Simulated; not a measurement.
# From PBE to G0W0: SrTiO3 (Tausonite)

Aim: the quasiparticle gap of SrTiO3 (Tausonite), starting from PBE.

Main program and level: unnamed code; PBE, then G0W0 on it, plane waves, PAW.

**The experiments to reproduce.**

- Gap 3.77 eV: direct gap (M0 critical point); spectroscopic ellipsometry, second-derivative fit; 300 K; bulk crystal (commercial single crystal) (“Optical probe of ferroelectric order in bulk and thin film perovskite titanates”, 2013, arxiv:1309.1245).

Report form: the programs' logs are mostly left out.

## 1. The starting structure

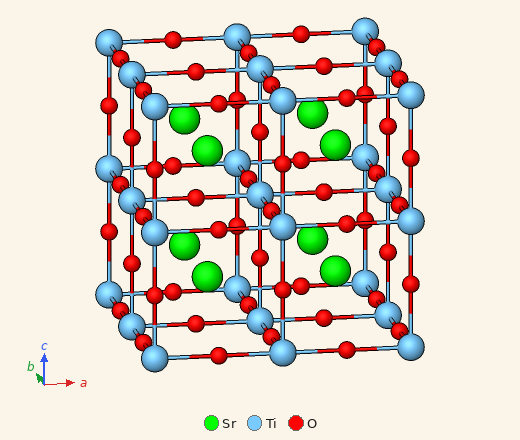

Start, viewed slightly off an axis; strontium green, titanium blue, oxygen red. 2×2×2 cells are drawn. Some periodic images of atoms are drawn too.

The cell and positions come from the Crystallography Open Database and are kept as given unless a step says otherwise. The default PAW set here is soft_2. Its files were made with PBE.

## 2. The PBE band structure

Levels along a band path, at the cheap level, show where the edges lie and whether the meshes to come will hold them.

This step: DFT, PBE, plane waves, PAW.

input.yaml reads:

```yaml
crystal:
  lattice:
    - [3.90528, 0.0, 0.0]
    - [0.0, 3.90528, 0.0]
    - [0.0, 0.0, 3.90528]
  atoms:
    - { symbol: Sr, position: [0.5, 0.5, 0.5] }
    - { symbol: Ti, position: [0.0, 0.0, 0.0] }
    - { symbol: O, position: [0.5, 0.0, 0.0] }
    - { symbol: O, position: [0.0, 0.5, 0.0] }
    - { symbol: O, position: [0.0, 0.0, 0.5] }
kpoints:
  mp_grid: { grid: [6, 6, 6] }
  band_path:
    path:
      - [[0.0, 0.0, 0.0], [0.0, 0.5, 0.0], [0.5, 0.5, 0.0], [0.0, 0.0, 0.0], [0.5, 0.5, 0.5], [0.0, 0.5, 0.0]]
      - [[0.5, 0.5, 0.5], [0.5, 0.5, 0.0]]
    npoints: 10
hamiltonian:
  xc: pbe
scf:
  occupations: { method: fermi_dirac, width: 0.02 }
  n_extra_bands: 5
output:
  eigenvalues: true
  write_density: true
  write_potential: true
  elf: true
  volumetric_format: npy
```

Run with:

```bash
> dft run input.yaml --threads 3 --pin off --max-ram 92160MiB --backend cuda --events-out ev --progress --plain --runs-dir out --devices 1 --max-vram 13GiB  # rebuilt from the run's record
```

Run time: 8.3 s. Hardware: 1 × NVIDIA H100 80GB HBM3 (shared by 6 runs) with 3 threads of AMD EPYC 7R13 (Zen 3), shared host; peak memory 0.95 GiB.

Numbers from this step:

```yaml
filled_bands: 20
gap: 1.886 eV
valence_top_at: R
conduction_bottom_at: Γ
least_direct_gap: 2.231 eV
```

The gap is indirect, with the least direct gap 0.35 eV higher.

The electronic bands at the labelled points (eV, zero at the top of the highest nominally filled band):

```csv
point,band 17,band 18,band 19,band 20,band 21,band 22,band 23,band 24
Γ,-1.17,-0.35,-0.35,-0.35,1.89,1.89,1.89,4.34
X,-2.35,-1.97,-0.72,-0.72,2.05,3.81,3.81,4.36
M,-1.71,-1.56,-1.56,-0.09,3.81,3.81,4.27,5.32
Γ,-1.17,-0.35,-0.35,-0.35,1.89,1.89,1.89,4.34
R,-3.72,0.00,0.00,0.00,4.49,4.49,4.49,6.98
X,-2.35,-1.97,-0.72,-0.72,2.05,3.81,3.81,4.36
jump to R,-3.72,0.00,0.00,0.00,4.49,4.49,4.49,6.98
M,-1.71,-1.56,-1.56,-0.09,3.81,3.81,4.27,5.32
```

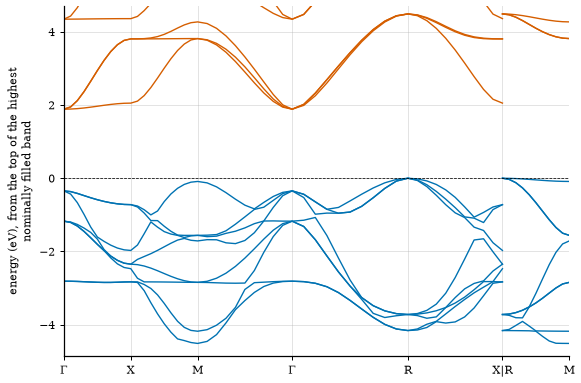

Electronic bands along the path; lines of filled and empty bands in two colours.

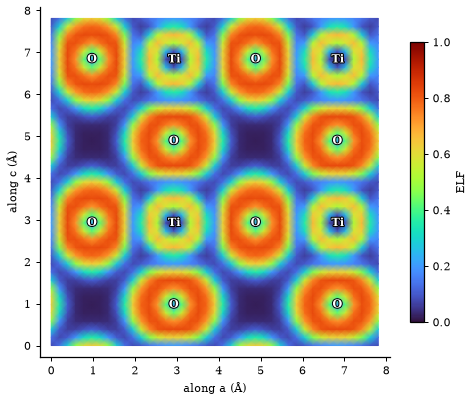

ELF in the ac plane at fractional y = 0.000, with atoms of Ti and O within 0.2 Å of it. It is the smooth field of the valence electrons, not physical close to the nuclei. The map starts off the cell's origin, so that atoms lie inside it.

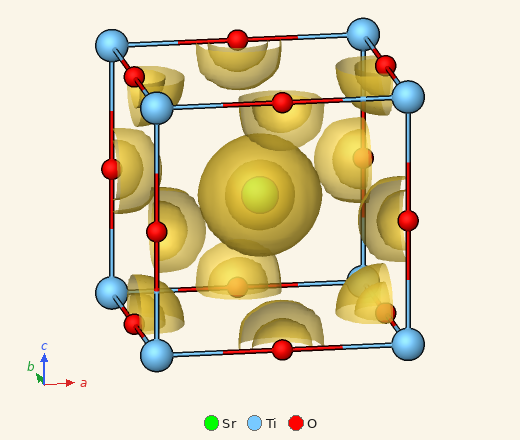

Surface of ELF = 0.79.

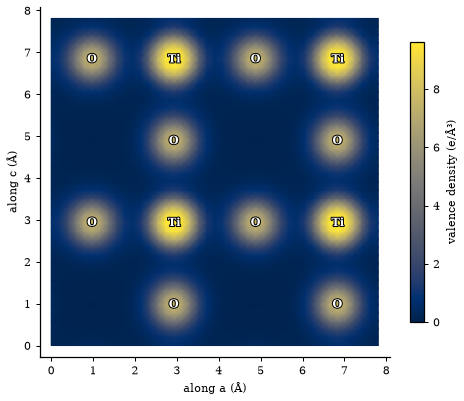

Valence density in the ac plane at fractional y = 0.000, with atoms of Ti and O within 0.2 Å of it. It is the smooth field of the valence electrons, not physical close to the nuclei. The map starts off the cell's origin, so that atoms lie inside it.

## 3. G0W0 on the 4×4×4 mesh

G0W0 replaces the xc potential by the self-energy, built once from these orbitals. Only a window of levels is corrected, while the sums run over the empty bands that the input names.

This step: G0W0 on PBE, plane waves, PAW.

input.yaml, the sections that differ from step 2:

```yaml
kpoints:
  mp_grid: { grid: [4, 4, 4] }
scf:
  occupations: { method: fixed }
gw:
  n_empty_bands: 382
  ecut_chi: 200.0
  qp_bands: [v2, c2]
  qp_kpoints: band_edges
  screening: { model: contour_deformation }
# crystal, hamiltonian: as in step 2
# output: removed
```

Run time: 15 s. Hardware: 1 × NVIDIA H100 80GB HBM3 (shared by 6 runs) with 3 threads; peak memory 1.4 GiB; 11 s of CPU time.

Numbers from this step:

* bands summed: 402
* RPA ε∞ on this mesh (eigenvalues): 6.524, 6.524, 6.524
* plane waves in the screening matrix: 389
* q-points in the mesh: 64
* G0W0 gap on the mesh: 3.442 eV
* k of the valence top: -0.5, -0.5, -0.5
* k of the conduction bottom: 0, 0, 0
* starting gap on the mesh: 1.868 eV
* Z at the valence top: 0.7140
* Z at the conduction bottom: 0.7355
* least direct G0W0 gap on the computed points: 3.801 eV

The gap on the mesh goes from 1.87 eV to 3.44 eV, a correction of +1.57 eV. Between the two edge states, bare exchange in place of the xc potential would open the gap by 12.74 eV, and correlation takes back 11.17 eV.

Limits: finite bands, cutoff and mesh; no spin-orbit coupling; coarse k mesh. v1 is the top filled band, c1 the lowest empty one. Levels before and after the correction, in eV, zero at the valence-band top of each column:

|  | conduction bottom | valence top |
| --- | --- | --- |
| Kohn-Sham | 1.87 | 0.00 |
| G0W0 | 3.44 | 0.00 |

```
                            level  occupation  energy (eV)
Kohn-Sham                 Γ v2-v1           2       -0.346
Kohn-Sham                 Γ c1-c2           0        1.868
Kohn-Sham  (-0.5 -0.5 -0.5) v2-v1           2        0.000
Kohn-Sham  (-0.5 -0.5 -0.5) c1-c2           0        4.469
     G0W0                 Γ v2-v1           2       -0.359
     G0W0                 Γ c1-c2           0        3.442
     G0W0  (-0.5 -0.5 -0.5) v2-v1           2        0.000
     G0W0  (-0.5 -0.5 -0.5) c1-c2           0        6.097
```

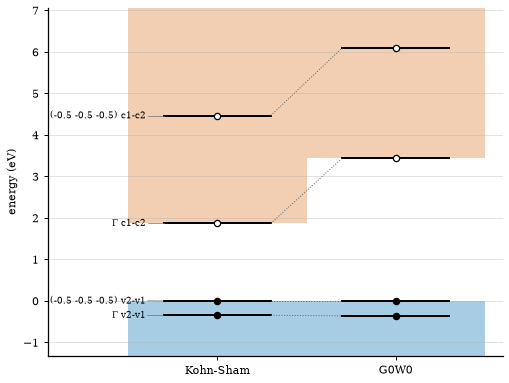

Levels before and after the correction. Shaded: valence and conduction bands. Filled marks are occupied levels, open marks empty ones.

How the two edges are built up, in eV (the quasiparticle level is the starting level plus Σx plus Σc less Vxc):

| run | edge | start | Σx | Σc | Vxc | Z | QP |
| --- | --- | --- | --- | --- | --- | --- | --- |
| G0W0 | valence top | 10.00 | -26.08 | 4.53 | -21.01 | 0.71 | 9.46 |
| G0W0 | conduction bottom | 11.86 | -12.62 | -6.64 | -20.30 | 0.74 | 12.90 |

## 4. What spin-orbit coupling does to the gap

The many-body steps leave out spin-orbit coupling, so its effect is taken from a two-component run, with twice the bands.

This step: DFT, PBE with spin-orbit coupling, plane waves, PAW.

input.yaml, the sections that differ from step 3:

```yaml
kpoints:
  mp_grid: { grid: [6, 6, 6] }
  band_path:
    path: [[0.0, 0.0, 0.0], [0.0, 0.5, 0.0], [0.5, 0.5, 0.0], [0.5, 0.5, 0.5]]
    npoints: 1
scf:
  occupations: { method: fixed }
  n_extra_bands: 10
magnetization:
  noncollinear: true
  spin_orbit: true
output:
  eigenvalues: true
# crystal, hamiltonian: as in step 3
# gw: removed
```

Elapsed: 10 s, on 1 × NVIDIA H100 80GB HBM3 (shared by 6 runs) with 3 threads; peak memory 1 GiB.

Numbers from this step:

```yaml
gap: 1.870 eV
valence_top_at: R
conduction_bottom_at: Γ
least_direct_gap: 2.201 eV
```

The gap stands −0.02 eV against PBE.

With spin-orbit coupling the PBE gap goes from 1.886 eV to 1.870 eV, a change of −0.016 eV, read at the same corners and edge points and on the mesh. Added to the G0W0 gap, 3.442 eV, it gives 3.426 eV.

## 5. Results

```yaml
pbe_gap: 1.89 eV, indirect
g0w0_gap_on_the_mesh: 3.44 eV, from k = (-0.500, -0.500, -0.500) to k = Γ
with_the_spin_orbit_change: 3.43 eV
gw_settings: 4×4×4 mesh, 382 empty bands, screening to 200 eV
known_limits: not at the basis limit; coarse k mesh
```

What this shows: The correction moves the gap on the mesh from 1.87 eV to 3.44 eV (+1.57 eV): the valence edge shifts by −0.54 eV and the conduction edge by +1.04 eV on the run's own scale. Z is 0.71 and 0.74 at the edges, as usual for well-defined quasiparticles. Bands and cutoff are finite, so the gap is not at the basis limit. The miss can reach some tenths of an eV and take either sign; the mesh is an error of its own. Against experiment, by G0W0@PBE with the spin-orbit change: the direct gap of 3.77 eV lies −0.0001 eV from the measured 3.77 eV (direct, 300 K, 2013). An exciton line or allowed optical edge lies below the quasiparticle gap by the binding energy; a forbidden edge can push the onset above it. The calculation has static nuclei and no excitons; a measured gap holds zero-point and thermal motion, which mostly lowers it. The 4×4×4 mesh is coarse for this cell (its supercell is 16 Å along the shortest edge). The RPA ε∞ on it, from the PBE start, is 6.52; such meshes misread the long-range screening, most where the gap is narrow. This is the ideal cubic cell; many perovskites, halides above all, are cubic only on average, and local tilts or off-centring can widen the gap.

[Paths, hosts, dates, memory and timing lines, banners, echoed tables and standing remarks are left out of the program output.]

[Logs are printed without paths, hosts, clocks, repeated set-up lines and the standing remarks that a program may print on its own settings, such as how far it seeks lower states.]

[Runs of the session that timed out or met a known fault of the program may be left out.]

[Cells called generated may have been cut or substituted from an entry of the Crystallography Open Database or the Materials Project.]

[Hosts, paths, dates, database ids (printed as entryN), source tags and the programs' standing remarks are cut or masked in the printed files.]
